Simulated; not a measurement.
**CH₄AlF₂N: single-point calculation**

CH₄AlF₂N, computed with RKS wB97M-V/def2-TZVPP.

The geometry comes from this level: PBE0-D4/def2-TZVP.

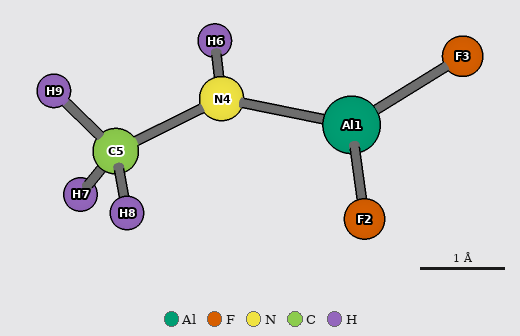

The structure as given in the input (ball-and-stick view, seen at a tilt; atoms are numbered from 1 in the order of the input). Sticks mark near contacts. Bond lengths as drawn: Al–F 1.64 Å, Al–N 1.75 Å, C–H 1.09 to 1.10 Å, C–N 1.45 Å and H–N 1.01 Å.

### Input file
```yaml
crystal:
  periodic: [false, false, false]
  atoms:
    - {symbol: Al, position_ang: [-0.944095, 0.369424, 0.845727]}
    - {symbol: F, position_ang: [-1.986134, 1.086665, -0.200063]}
    - {symbol: F, position_ang: [-1.068192, 0.710062, 2.446088]}
    - {symbol: N, position_ang: [0.274175, -0.736728, 0.259156]}
    - {symbol: C, position_ang: [0.521793, -1.146941, -1.109774]}
    - {symbol: H, position_ang: [0.907330, -1.170614, 0.913034]}
    - {symbol: H, position_ang: [0.396289, -2.226860, -1.245129]}
    - {symbol: H, position_ang: [-0.182814, -0.651914, -1.780814]}
    - {symbol: H, position_ang: [1.530774, -0.880353, -1.443140]}
basis:
  gaussian: {orbitals: def2-TZVPP}
hamiltonian: {xc: {name: wB97M-V}}
```

Machine: 8 threads of Intel Xeon, 31 GiB of memory available, shared host.

Launched with:
```bash
dft run in.yaml --threads 8 --pin off --events-out ev --progress --plain --max-ram 19148MiB
```

### What the program printed
```
Functional definition: wB97M-V
  name "wB97M-V"
  cite "Mardirossian & Head-Gordon, J. Chem. Phys. 144, 214110 (2016) doi:10.1063/1.4952647"
  cite "Becke, J. Chem. Phys. 107, 8554 (1997) doi:10.1063/1.475007"
  cite "Vydrov & Van Voorhis, J. Chem. Phys. 133, 244103 (2010) doi:10.1063/1.3521275"
  # Of w^i u^j: cxij and so on, Table III.
  parameter omega = 0.3/bohr
  parameter cx = 0.15
  parameter cx01 = 1.007
  parameter cx10 = 0.259
  parameter css00 = 0.443
  parameter css04 = -1.437
  parameter css10 = -4.535
  parameter css20 = -3.390
  parameter css43 = 4.278
  parameter cos00 = 1.000
  parameter cos10 = 1.358
  parameter cos20 = 2.924
  parameter cos21 = -8.812
  parameter cos60 = -1.390
  parameter cos61 = 9.142
  parameter b = 6.0
  parameter c = 0.01
  gx(w, u) = 1 - cx + cx01*u + cx10*w
  gss(w, u) = css00 + css04*u^4 + css10*w + css20*w^2 + css43*w^4*u^3
  gos(w, u) = cos00 + cos10*w + (cos20 + cos21*u)*w^2 + (cos60 + cos61*u)*w^6
  exchange = spin_sum(e_x_unif_sr(omega)*gx(b97_w, b97_u_x)) + cx*exact_x_sr(omega) + exact_x_lr(omega)
  correlation = spin_sum(e_c_pw_mod_same_spin*gss(b97_w, b97_u_same))
      + integral(e_c_pw_mod_opposite_spin*gos(b97_w_opposite, b97_u_opposite)) + vv10(b, c)
1155 factors; their error is unknown
270 factors; integrals over basis functions are off by at most 1.1e-5 eV
mean field evaluation 1: about -14621.4574 eV, gradient 6.6e1 eV
mean field evaluation 2: about -14621.1659 eV, gradient 7.2e1 eV
mean field evaluation 4: about -14628.9281 eV, gradient 1.6e0 eV
mean field evaluation 8: about -14628.9425 eV, gradient 6.2e-2 eV
mean field evaluation 16: about -14628.9521 eV, gradient 5.5e-5 eV
mean field -14628.95207124 eV, -537.6040727584 hartree, gradient 1.3e-5 eV, S^2 0.000000; 0 other end points of the search recorded, 0 dependent functions left out
reference -14628.95212454 eV, -537.6040747170 hartree; 24, 24 occupied and 198, 198 virtual orbitals, 1155 factors
Total energy: -14628.95212454 eV, -537.6040747170 hartree
```

### Key numbers

```csv
quantity,value
outcome,converged
total energy,−14628.9521 eV
SCF solution under orbital rotations,stable
wall time,2.1 s (CPU time 12 s)
peak memory,0.54 GiB
```
